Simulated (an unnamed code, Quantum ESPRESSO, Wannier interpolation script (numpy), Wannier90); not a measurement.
# Do two codes agree on the Hall response of FeCo?, part 2 of 2

Aim: run one cell of FeCo through two programs and see how far the Hall conductivities agree.

unnamed code, and Quantum ESPRESSO with Wannier90; PBE, plane waves, spinors with spin–orbit coupling; Wannier interpolation.

So far. Step 4 (Sums over the zone): On the meshes from coarse to fine the Hall conductivity along the spin axis at 300 K reads -252, -320 and -235 S/cm. The last step changes it by about 36 %, so the sum is not converged. Step 5 (Self-consistent run, Quantum ESPRESSO): The run ends ferromagnetic, in the typed pattern.

**8. Wannier90**

Level of this step: PBE plane-wave DFT on spinors with spin-orbit coupling, PseudoDojo norm-conserving fully relativistic potentials; Wannier functions (Wannier90).

The subspace is chosen for smoothness across the zone with the frozen states kept; with no localisation steps the functions are the projections of the trial orbitals on that subspace.

Contents of w.win:

```
num_wann = 36
num_bands = 74
exclude_bands = 1-16
dis_win_max = 68.37
dis_froz_max = 21.41
dis_num_iter = 100
dis_conv_tol = 1e-7
dis_mix_ratio = 0.8
num_iter = 0
conv_tol = 1e-6
conv_window = 4
num_print_cycles = 50
guiding_centres = true
spinors = true
spn_formatted = true
write_u_matrices = true
begin projections
f=0.500000,0.500000,0.500000:s;p;d
f=0.000000,0.000000,0.000000:s;p;d
end projections
begin unit_cell_cart
ang
 2.85700000 0.00000000 0.00000000
 0.00000000 2.85700000 0.00000000
 0.00000000 0.00000000 2.85700000
end unit_cell_cart
begin atoms_frac
Fe 0.50000000 0.50000000 0.50000000
Co 0.00000000 0.00000000 0.00000000
end atoms_frac
mp_grid = 5 5 5
begin kpoints
 0.0000000000 0.0000000000 0.0000000000
 0.0000000000 0.0000000000 0.2000000000
 0.0000000000 0.0000000000 0.4000000000
 ... (the rest of the uniform mesh)
end kpoints
```

The run is started by

```
OMP_NUM_THREADS=1 mpirun -n 4 wannier90.x w > wannier90.out
```

The program printed:

```text
[excerpt: banners, tables of k-points and intermediate centres left out]
                                    SYSTEM
                                    ------
                              Lattice Vectors (Ang)
                    a_1     2.857000   0.000000   0.000000
                    a_2     0.000000   2.857000   0.000000
                    a_3     0.000000   0.000000   2.857000
                   Unit Cell Volume:      23.32012  (Ang^3)
                        Reciprocal-Space Vectors (Ang^-1)
                    b_1     2.199225   0.000000   0.000000
[...]
 All done: wannier90 exiting
```

Read from the output:

```
gauge-invariant spread : 19.67 Å²
diagonal spread        : 3.48e-6 Å²
off-diagonal spread    : 16.38 Å²
total spread           : 36.05 Å²
```

Interpolated by postw90 (geninterp) along a path through the zone, the model misses the run's bands near the Fermi energy by 8.4 meV r.m.s. (85 meV at most).

**9. Berry-phase sums**

The same sums are made on Wannier90's model.

A script takes Wannier90's subspace and gauge as they are, with no iterations of its own, and reads the exact spin matrices. Pairs of states closer than 0.02 eV are damped in the spin and orbital sums (the key broadening serves the optics alone). Meshes are rounded to multiples of the Wannier mesh, and the results are averaged over the point group, which imposes its zeros and equalities. The key l_leaves_out drops the listed p shells from the orbital operator. Vectors are given as (σ_yz, σ_zx, σ_xy). The axis is that of the majority spin, which the programs print as a positive magnetization (up less down electrons); the magnetic moment of electrons points against their spin, so papers that count along it give the other sign.

Contents of berry.in:

```
seed = w
model = wannier90
reduce_mesh = true
fermi_energy = 18.41455
temperature = 300
threads = 4
electrons = 17
moments = 2.031 2.031 0.000  1.288 1.288 0.000
meshes = 25 25 25  50 50 50  75 75 75
outer_window = 9.12 68.37
frozen_window = 9.12 21.41
l_leaves_out = 2 5  # p shells of the metals
broadening = 0.05
plane = -0.0 -0.5 -0.5  0 1 0  0 0 1
plane_points = 61
node_window = 0.2
node_mesh = 14
```

The run is started by

```
python berry.py berry.in
```

The program printed:

```text
Wannier interpolation of Berry-phase quantities

 bands 74, functions 36, k-points 125 (5 5 5), neighbours 6
 states in the outer window: 64 to 73; frozen: 20 to 24
 subspace: Omega_I = 19.6681 A^2 [...]; least singular value of the projections 2.53e-01; [...]; share on the trial orbitals 0.9804
 total spread 36.0492 A^2
   n      centre (A)                     spread (A^2)
   1    1.4285    1.4285    1.4285     1.6764
   2    1.4285    1.4285    1.4285     1.6764
   3    1.4285    1.4285    1.4285     1.6089
   4    1.4285    1.4285    1.4285     1.6089
   5    1.4285    1.4285    1.4285     1.6090
   6    1.4285    1.4285    1.4285     1.6090
[...]
sums are averaged over 8 operations of the point group (4 with time reversal)
 Fermi level of the model for 17 electrons at 300 K: 18.4161 eV (+2 meV from the typed one)
 model ready after 28 s

 anomalous Hall conductivity at the Fermi level (S/cm)
   mesh            T = 0: yz          zx          xy    |  T: yz          zx          xy       seconds   points summed
   25   25   25       -356.9      -356.9         0.0  |      -169.2      -169.2         0.0      25.6     15625
   50   50   50       -171.2      -171.2         0.0  |      -176.4      -176.4         0.0      36.6     23250
   75   75   75       -170.6      -170.6         0.0  |      -155.5      -155.5         0.0     100.5     64000
 mesh 25 25 25: spin Hall z:xy x:yz y:zx     535.6     372.4     294.0; orbital    1659.0    1630.7    1687.5; Nernst   0.289   0.289   0.000
 mesh 50 50 50: spin Hall z:xy x:yz y:zx     513.7     313.6     293.1; orbital    1655.0    1669.2    1687.5; Nernst  -0.068  -0.068   0.000
 mesh 75 75 75: spin Hall z:xy x:yz y:zx     536.8     312.5     292.3; orbital    1622.8    1635.9    1654.0; Nernst  -0.165  -0.165   0.000
 largest part removed by the averaging on the shifted mesh 25 25 25 (noise of model and mesh): ahc 16, shc 65, ohc 38

 at the Fermi level, T = 300 K: states below 16.999, density of states 1.253 /eV a cell
 anomalous Nernst conductivity yz zx xy (A/(m K)):    -0.165    -0.165     0.000
 plasma energies xx yy zz (eV):    6.345    6.345    6.386
 spin moment of the model (muB):    3.261    3.261    0.000
 orbital moment about the atoms (muB):   0.1034   0.1034   0.0000
 spin Hall conductivity ((hbar/e) S/cm); rows current, columns field
   x         0.0        0.0      314.3
             0.0        0.0      312.5
          -302.6     -292.3        0.0
   y         0.0        0.0     -312.5
             0.0        0.0     -314.3
           292.3      302.6        0.0
   z        37.6      536.8        0.0
          -536.8      -37.6        0.0
             0.0        0.0        0.0
 orbital (atom-centred) Hall conductivity ((hbar/e) S/cm); rows current, columns field
   x         0.0        0.0       19.8
             0.0        0.0     1635.9
             2.1    -1654.0        0.0
   y         0.0        0.0    -1635.9
             0.0        0.0      -19.8
          1654.0       -2.1        0.0
   z         0.4     1622.8        0.0
         -1622.8       -0.4        0.0
             0.0        0.0        0.0
[...]
curvature map on 61 x 61 points: largest |Omega| x y z (A^2)        9.5       48.3      200.2

 touching points of neighbouring bands within 0.2 eV: 7 found (10 s; the search isn't exhaustive)
    k (fractional)              lower band  E-EF (eV)  Chern number
  -0.0004   0.0004   0.3930       19      -0.080 line or unresolved
   0.0033  -0.0033  -0.3861       19      -0.055 line or unresolved
   0.0722  -0.0722  -0.2721       18       0.188 line or unresolved
  -0.0722   0.0722  -0.2721       18       0.188 line or unresolved
  -0.0108   0.4426   0.0000       20      -0.181       +1
   0.4426  -0.0108   0.0000       20      -0.181       +1
  -0.0035   0.0035   0.3856       19      -0.053 line or unresolved

 done after 216 s
```

Wall time 3.6 min (4 threads); peak memory 0.6 GiB.

The model follows the run's bands within 1.5 eV of the Fermi energy to 8.4 meV r.m.s. and 85 meV at worst, inside the 50 and 400 meV that were set as limits.

On the meshes from coarse to fine the Hall conductivity along the spin axis at 300 K reads -239, -249 and -220 S/cm. The last step changes it by about 13 %, so the sum is not converged.

**10. The two chains compared**

Potentials: norm-conserving in the unnamed code, norm-conserving in Quantum ESPRESSO (the same PseudoDojo files). Cutoffs 1040 and 1115.7 eV, self-consistent meshes 7×7×7 and 7×7×7, smearing 0.05 and 0.05 eV.

```csv
quantity,unnamed code,Quantum ESPRESSO
Hall conductivity along the spin axis (S/cm),-235,-220
"miss along the path near the Fermi energy, r.m.s. (eV)",0.005354,0.0084
```

The runs together, line yz. Anomalous Hall conductivity, yz against shift of the Fermi energy, zero at the neutral filling:

```csv
shift of the Fermi energy (eV),unnamed code (S/cm),Quantum ESPRESSO (S/cm)
-1.50,534,596
-1.25,-289,-293
-1.00,-418,-332
-0.75,-166,-182
-0.50,-77.4,-93.9
-0.25,-126,-117
0.00,-166,-155
0.25,29.4,39.3
0.50,-575,-592
0.75,164,174
1.00,113,31.1
1.25,-12.9,16.6
1.50,-145,-125
```

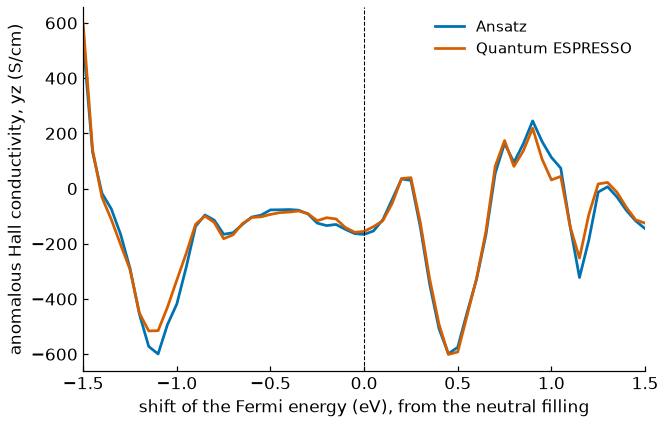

Anomalous Hall conductivity, yz against shift of the Fermi energy.

**11. What came out**

```yaml
hall_conductivity_along_the_spin_axis_dft: -235 S/cm
hall_conductivity_along_the_spin_axis_quantum_espresso: -220 S/cm
```

In words: The Hall conductivities, -235 and -220, differ by 6.4 % of the larger, which lies inside the last mesh step of the sums (85), so no difference between the programs is shown. In doubt for the unnamed code: the Hall value (not converged in the mesh). A shift of the Fermi energy by ±0.1 eV moves the largest component of the unnamed-code model between -166 and -113 S/cm. In doubt for Quantum ESPRESSO: the Hall value (not converged in the mesh). Over the scan the two curves (yz) lie furthest apart at a shift of 1.20 eV (-186 against -94), which is 15 % of the larger curve's peak. Both models are summed by one script on like meshes, so this tests the states and the Wannier functions, not the sum. The spin operators differ too: projected for the unnamed code, exact for Quantum ESPRESSO. postw90, at 0 K, on coarse meshes and at the typed Fermi energy, gives a Hall vector of (-196, -196, 0) S/cm on 20×20×20; sums at 0 K on such meshes scatter, so these are rough checks. The self-consistent runs give net moments of 4.55 and 4.55 μB a cell. No headline spin Hall value is taken, since the listed components don't have their spin along these moments. Only the intrinsic part is computed; wherever there are carriers, scattering adds side-jump and skew parts of either sign. The typed magnetic state was kept; it was not shown to be the lowest, and a real sample may order otherwise.

[Logs and program files are shortened in this print: banners, set-up blocks, solver, clock and traceback lines can be left out without a mark of their own.]

[Logs are printed without paths, hosts, clocks, repeated set-up lines and the standing remarks that a program may print on its own settings, such as how far it seeks lower states.]

[Hosts, paths, dates, database ids (printed as entryN), source tags and the programs' standing remarks are cut or masked in the printed files.]

[Where a cell is said to come from a database of computed structures, the database is the Materials Project.]

[Lattice constants of own cells that a recipe calls measured were typed without a cited source.]

[This study's Quantum ESPRESSO runs used version 7.5.]
